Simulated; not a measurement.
CH2OS2: single-point calculation

CH2OS2, computed with RKS PBE-D4/def2-TZVPPD.

The geometry: rigid move from PBE0-D4/def2-TZVP.

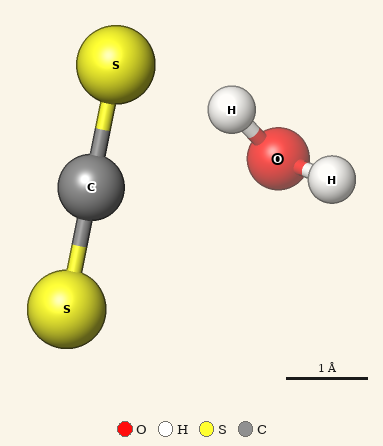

*The input geometry (ball-and-stick view, seen at a tilt).*

Bond lengths as drawn: C–S 1.54 to 1.55 Å and H–O 0.96 Å.

Input file
```yaml
crystal:
  periodic: [false, false, false]
  atoms:
    - {symbol: O, position_ang: [-0.257976, -0.178201, -1.875263]}
    - {symbol: H, position_ang: [0.635087, -0.513043, -1.768259]}
    - {symbol: H, position_ang: [-0.321246, 0.547152, -1.248429]}
    - {symbol: S, position_ang: [-0.496169, -1.379168, 2.291548]}
    - {symbol: C, position_ang: [-0.023344, 0.055373, 1.971596]}
    - {symbol: S, position_ang: [0.452007, 1.497912, 1.648066]}
basis:
  gaussian: {orbitals: "def2-TZVPPD.json"}
hamiltonian: {xc: pbe, dispersion: d4}
```

Run on 4 threads of Arm Neoverse V1, 23 GiB of memory available, shared host.

Launch command:
```bash
dft run in.yaml --threads 4 --pin off --events-out ev --progress --plain --max-ram 9574MiB
```

The program's output
```
Functional definition: PBE
  name "PBE"
  cite "Perdew, Burke & Ernzerhof, Phys. Rev. Lett. 77, 3865 (1996) doi:10.1103/PhysRevLett.77.3865"
  parent pbe
  parameter kappa = 0.804
  parameter beta = 0.06672455060314922
  exchange = pbe_x(kappa = kappa, mu = beta*pi^2/3)
  correlation = pbe_c(beta = beta)
1112 factors; their error is unknown
mean field evaluation 1: about -24764.8975 eV, gradient 8.0e1 eV
mean field evaluation 2: about -24698.8811 eV, gradient 1.8e2 eV
mean field evaluation 4: about -24776.9693 eV, gradient 6.7e0 eV
mean field evaluation 8: about -24777.0608 eV, gradient 1.9e-1 eV
mean field evaluation 16: about -24777.0379 eV, gradient 1.5e-4 eV
mean field -24777.03792648 eV, -910.5393493187 hartree, gradient 3.9e-5 eV, S^2 0.000000; 0 other end points of the search recorded, 0 dependent functions left out
reference -24777.03799707 eV, -910.5393519128 hartree; 24, 24 occupied and 189, 189 virtual orbitals, 1112 factors
Total energy: -24777.14779551 eV, -910.5433869310 hartree
```

Summary

| quantity | value |
| --- | --- |
| outcome | converged |
| total energy | −24777.1478 eV |
| mean-field energy | −24777.0380 eV |
| dispersion energy | −0.1098 eV |
| SCF solution under orbital rotations | stable |
| wall time | 1.4 s (CPU time 4.8 s) |
| peak memory | 0.43 GiB |
